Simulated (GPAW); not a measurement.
# Second-order optical response of GaAs

Wanted: χ(2) of GaAs below and across the gap.

Method: DFT, PBE, plane-wave PAW (GPAW data sets), scalar-relativistic, independent-particle second-harmonic generation, in GPAW 26.7.0.

## (1) Starting point

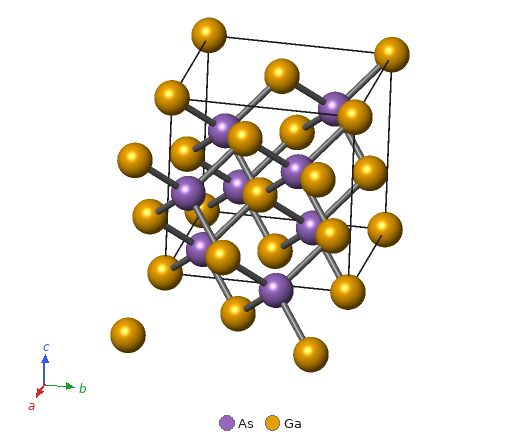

The starting structure, seen slightly off an axis (arsenic purple, gallium orange). 2×1×1 cells are drawn. This picture shows the conventional cell, with its axes. Bonds to atoms that aren't drawn are left out. Some periodic images of atoms are drawn too.

## (2) Ground state

First the ground state: is it a metal or has it a gap?

This step: DFT, PBE, plane-wave PAW (GPAW data sets), scalar-relativistic, ground state (GPAW 26.7.0).

gs.py

```python
from ase import Atoms
from ase.dft.bandgap import bandgap
from gpaw import GPAW, PW, FermiDirac

atoms = Atoms(['As', 'Ga'],
              cell=[[0.000000000000, 2.826850000000, 2.826850000000],
                    [2.826850000000, 0.000000000000, 2.826850000000],
                    [2.826850000000, 2.826850000000, 0.000000000000]],
              scaled_positions=[[0.750000000000, 0.750000000000, 0.750000000000],
                                [0.000000000000, 0.000000000000, 0.000000000000]],
              pbc=[True, True, True])
atoms.calc = GPAW(mode=PW(500), xc='PBE', kpts={'size': (7, 7, 7), 'gamma': True},
                  occupations=FermiDirac(0.05), maxiter=150, txt='gs.txt')
print('energy (eV)', atoms.get_potential_energy())
print('Fermi level (eV)', atoms.calc.get_fermi_level())
print('valence electrons', atoms.calc.get_number_of_electrons())
print('gap (eV)', bandgap(atoms.calc, output=None)[0])
print('direct gap (eV)', bandgap(atoms.calc, direct=True, output=None)[0])
atoms.calc.write('gs.gpw')
```

The run is started by

```
$ OMP_NUM_THREADS=1 python gs.py
```

Numbers of over 12 decimals in the logs are rounded to 6 here.

Output:

```text
__  _  _
 | _ |_)|_||  |
 |__||  | ||/\| - 26.7.0

Versions:
  Python: 3.12.14
  ASE:    3.29.0
  Numpy:  2.5.5
  Scipy:  1.18.1
  Libxc:  7.0.0

Input parameters:
  mode=PW(ecut=500.0),
  kpts=MonkhorstPack(size=(7, 7, 7), gamma=True),
  maxiter=150,
  occupations=Occupations(name='fermi-dirac', width=0.05, fixmagmom=False),
  xc=XC(name='PBE')

Diagonalizing LCAO Hamiltonian
Converting LCAO to pw mode

[...]
|          1 |         4.924 |     1.997 |
|          2 |         4.924 |     1.997 |
[...]
|          6 |         8.695 |     0.000 |
|          7 |         8.695 |     0.000 |

Gap: 0.586 eV
Transition (v -> c):
  (s=0, k=0, n=3, [0.00, 0.00, 0.00]) -> (s=0, k=0, n=4, [0.00, 0.00, 0.00])
No difference between direct/indirect transitions

--- standard output ---
energy (eV) -8.223014
Fermi level (eV) 5.244616
valence electrons 8.0
gap (eV) 0.585943
direct gap (eV) 0.585943
[key lines of the parts left out:]
Converged in 8 steps
Free energy:      -8.223024
dipole moment: (-10.954578, -10.954578, -10.954578)  # |e|*Ang
```

Run time: 3.9 s. Hardware: 1 thread of Arm Neoverse V2, shared host; peak memory 0.13 GiB.

Numbers from this step:

```
energy                 : -8.223 eV
Fermi energy           : 5.245 eV
gap on the k-mesh      : 0.5859 eV
direct gap on the mesh : 0.5859 eV
electrons              : 8
```

There is a gap, 0.59 eV on this mesh (points off the mesh can give less).

## (3) Momentum matrix elements

Second-order sums need momentum matrix elements between all pairs of bands on a mesh that isn't folded by the point group.

This step: DFT, PBE, plane-wave PAW (GPAW data sets), scalar-relativistic, bands at fixed density, momentum matrix elements (GPAW 26.7.0).

nlo.py

```python
from ase.dft.bandgap import bandgap
from gpaw import GPAW, FermiDirac
from gpaw.nlopt.matrixel import make_nlodata

calc = GPAW('gs.gpw').fixed_density(kpts={'size': (10, 10, 10), 'gamma': False}, nbands=22, convergence={'bands': 16},
                                    occupations=FermiDirac(0.001), symmetry={'point_group': False, 'time_reversal': True}, txt='nlo.txt')
print('gap (eV)', bandgap(calc, output=None)[0])
print('direct gap (eV)', bandgap(calc, direct=True, output=None)[0])
print('top band over the Fermi level (eV)', min(calc.get_eigenvalues(kpt=k)[15] for k in range(len(calc.get_ibz_k_points()))) - calc.get_fermi_level())
calc.write('nlo.gpw', mode='all')
make_nlodata('nlo.gpw', ni=0, nf=16).write('mml.npz')
```

The run is started by

```
$ OMP_NUM_THREADS=1 python nlo.py
```

Output:

```text
Diagonalizing LCAO Hamiltonian
Converting LCAO to pw mode
convergence criteria:
- Maximum integral of absolute [eigenst]ate change: 4e-08 eV^2 / valence electron
maximum number of iterations: 150

SCF iterations
|iter     |      energy | eigst |  dens |
|iter:   1||             | +2.67 |       |
|iter:   2||             | +1.08 |       |
|iter:   3||             | -1.26 |       |
|iter:   4||             | -2.98 |       |
|iter:   5||             | -4.80 |       |
|iter:   6||             | -6.25 |       |
|iter:   7||             | -7.51c|       |
SCF steps: 7
  __  _  _
[...]
Versions:
  Python: 3.12.14
  ASE:    3.29.0
  Numpy:  2.5.5
  Scipy:  1.18.1
  Libxc:  7.0.0

Input parameters:
  mode=PW(ecut=500.0),
  convergence={'bands': 16},
  gpts=array([21, 21, 21]),
  kpts=MonkhorstPack(size=(10, 10, 10), gamma=False),
  maxiter=150,
  nbands=22,
  occupations=Occupations(name='fermi-dirac', width=0.001, fixmagmom=False),
  parallel={},
  symmetry=Symmetry(point_group=False),
  xc=XC(name='PBE')

--- standard output ---
gap (eV) 1.106921
direct gap (eV) 1.117161
top band over the Fermi level (eV) 15.970079
At least 0.01 GB of memory is required on master.
Calculating momentum matrix elements for spin channel 0.
5.570054s |----------------------------------------| Time: 2.686s
```

Wall time 2.4 min (1 thread); peak memory 0.51 GiB.

Read-outs, printed or worked out from the files:

```
direct gap on the mesh : 1.117 eV
```

## (4) Second-harmonic generation

χ(2) couples two photons to one and vanishes in a crystal with a centre of inversion.

This step: DFT, PBE, plane-wave PAW (GPAW data sets), scalar-relativistic, independent-particle second-harmonic generation (GPAW 26.7.0).

shg.py

```python
import numpy as np
from gpaw.mpi import world
from gpaw.nlopt.basic import NLOData
from gpaw.nlopt.shg import get_shg

nlodata = NLOData.load('mml.npz', comm=world)
w = np.linspace(0.05, 6, 121)
for pol in ['xyz']:
    x = get_shg(nlodata, freqs=w, eta=0.05, pol=pol, eshift=0, gauge='lg', out_name=f'shg_{pol}.npy')
    np.savetxt(f'shg_{pol}.txt', np.c_[w, x[1].real * 1e12, x[1].imag * 1e12], fmt='%.5g', header='eV, Re and Im chi(2) in pm/V')
```

The run is started by

```
$ OMP_NUM_THREADS=1 python shg.py
```

Output:

```text

--- standard output ---
Calculating SHG spectrum (in 1 cores).
Calculation in the lg gauge for element xyz.
At least 35.16 MB of memory is required.
15.128493s |----------------------------------------| Time: 7.448s
```

The job ended after 8.1 s (1 thread; peak memory 0.1 GiB).

Numbers from this step:

* largest chi(2) component at low energy: 357.4 pm/V
* largest chi(2) at a resonance: 1263 pm/V

Sum at mesh points, not converged in k. Table of |χ(2)(−2ω;ω,ω)|, xyz by pump photon energy:

| pump photon energy (eV) | \|χ(2)(−2ω;ω,ω)\|, xyz (pm/V) |
| --- | --- |
| 0.5 | 835 |
| 1.0 | 796 |
| 1.5 | 684 |
| 2.0 | 632 |
| 2.5 | 351 |
| 3.0 | 313 |
| 3.5 | 42.6 |
| 4.0 | 139 |
| 4.5 | 417 |
| 5.0 | 80.9 |
| 5.5 | 31.0 |
| 6.0 | 7.19 |

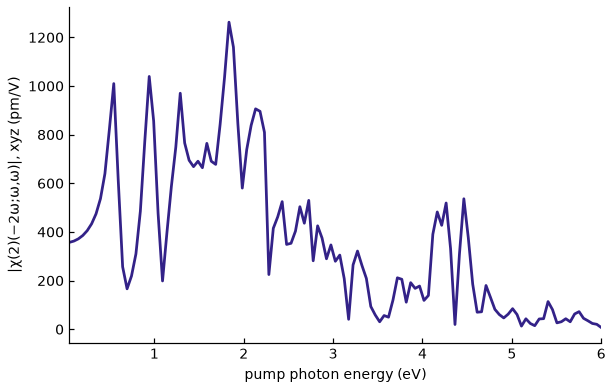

|χ(2)(−2ω;ω,ω)|, xyz, plotted against pump photon energy.

## (5) Summary of results

```yaml
largest_chi_2_component_at_low_energy_second_harmonic_generation_xyz: 357 pm/V
```

In words: The largest component at low energy is 357 pm/V; the highest resonance of the components run reaches 1263 pm/V on the program's fine grid, a height that hangs on mesh and broadening. Heights and fine structure depend on the k-mesh and the broadening typed. These are independent-particle sums without local fields or excitons, and a gap that is too small makes χ(2) too large. Besides steps told in other documents, this task had 1 run with a known fault of program or setting; those not told in a step above aren't shown.

[Machine, clock and banner lines and Python warnings are left out of the logs.]

[Logs are printed without paths, hosts, clocks, repeated set-up lines and the standing remarks that a program may print on its own settings, such as how far it seeks lower states.]

[Hosts, paths, dates, database ids (printed as entryN), source tags and the programs' standing remarks are cut or masked in the printed files.]
